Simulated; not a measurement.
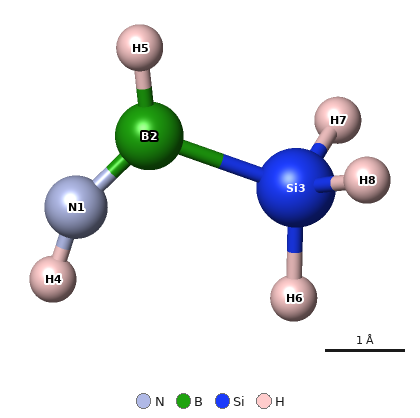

Fig. 1: The input geometry (ball-and-stick view, seen at a tilt; atoms are numbered from 1 in the order of the input).

**Single-point calculation of BSiNH5**

BSiNH5, multiplicity 2, SMILES [NH]B[SiH3], computed with UKS wB97M-V/def2-TZVPP.

The geometry is a minimum found at another level. The geometry comes from this level: PBE0-D4/def2-TZVP.

## The program's output
```
Functional definition: wB97M-V
  name "wB97M-V"
  cite "Mardirossian & Head-Gordon, J. Chem. Phys. 144, 214110 (2016) doi:10.1063/1.4952647"
  cite "Becke, J. Chem. Phys. 107, 8554 (1997) doi:10.1063/1.475007"
  cite "Vydrov & Van Voorhis, J. Chem. Phys. 133, 244103 (2010) doi:10.1063/1.3521275"
  # Of w^i u^j: cxij and so on, Table III.
  parameter omega = 0.3/bohr
  parameter cx = 0.15
  parameter cx01 = 1.007
  parameter cx10 = 0.259
  parameter css00 = 0.443
  parameter css04 = -1.437
  parameter css10 = -4.535
  parameter css20 = -3.390
  parameter css43 = 4.278
  parameter cos00 = 1.000
  parameter cos10 = 1.358
  parameter cos20 = 2.924
  parameter cos21 = -8.812
  parameter cos60 = -1.390
  parameter cos61 = 9.142
  parameter b = 6.0
  parameter c = 0.01
  gx(w, u) = 1 - cx + cx01*u + cx10*w
  gss(w, u) = css00 + css04*u^4 + css10*w + css20*w^2 + css43*w^4*u^3
  gos(w, u) = cos00 + cos10*w + (cos20 + cos21*u)*w^2 + (cos60 + cos61*u)*w^6
  exchange = spin_sum(e_x_unif_sr(omega)*gx(b97_w, b97_u_x)) + cx*exact_x_sr(omega) + exact_x_lr(omega)
  correlation = spin_sum(e_c_pw_mod_same_spin*gss(b97_w, b97_u_same))
      + integral(e_c_pw_mod_opposite_spin*gos(b97_w_opposite, b97_u_opposite)) + vv10(b, c)
910 factors; their error is unknown
233 factors; integrals over basis functions are off by at most 1.3e-5 eV
mean field evaluation 1: about -10117.3631 eV, gradient 3.6e1 eV
mean field evaluation 2: about -10113.0800 eV, gradient 4.7e1 eV
mean field evaluation 4: about -10123.0582 eV, gradient 2.1e0 eV
mean field evaluation 8: about -10123.1273 eV, gradient 2.0e-1 eV
mean field evaluation 16: about -10123.1277 eV, gradient 4.5e-4 eV
mean field -10123.12772380 eV, -372.0180821473 hartree, gradient 6.1e-5 eV, S^2 0.758427; 0 other end points of the search recorded, 0 dependent functions left out
reference -10123.12777551 eV, -372.0180840476 hartree; 16, 15 occupied and 158, 159 virtual orbitals, 910 factors
Total energy: -10123.12777551 eV, -372.0180840476 hartree
```

This output came from the following input.

## The input
```yaml
crystal:
  periodic: [false, false, false]
  atoms:
    - {symbol: N, position_ang: [-1.310296, 0.529123, -1.116742]}
    - {symbol: B, position_ang: [-0.007877, 0.411153, -0.987746]}
    - {symbol: Si, position_ang: [0.561648, -0.372343, 0.828637]}
    - {symbol: H, position_ang: [-2.240832, 0.430212, -0.761007]}
    - {symbol: H, position_ang: [0.843212, 0.698767, -1.784727]}
    - {symbol: H, position_ang: [-0.612575, -0.671196, 1.689396]}
    - {symbol: H, position_ang: [1.326466, -1.629572, 0.602061]}
    - {symbol: H, position_ang: [1.440265, 0.603866, 1.530128]}
basis:
  gaussian: {orbitals: def2-TZVPP}
magnetization: {spin_polarized: true, initial_magnetization: 1}
hamiltonian: {xc: {name: wB97M-V}}
```

Command:
```bash
dft run in.yaml --threads 2 --pin off --events-out ev --progress --plain --max-ram 4352MiB
```

## Key numbers

```json
{"quantity": "outcome", "value": "converged"}
{"quantity": "total energy", "value": "−10123.1278 eV"}
{"quantity": "⟨S²⟩", "value": "0.758"}
{"quantity": "SCF solution under orbital rotations", "value": "stable"}
{"quantity": "hardware", "value": "2 threads of AMD EPYC, 15 GiB of memory available, shared host"}
{"quantity": "wall time", "value": "3.8 s (CPU time 7.3 s)"}
{"quantity": "peak memory", "value": "0.56 GiB"}
```
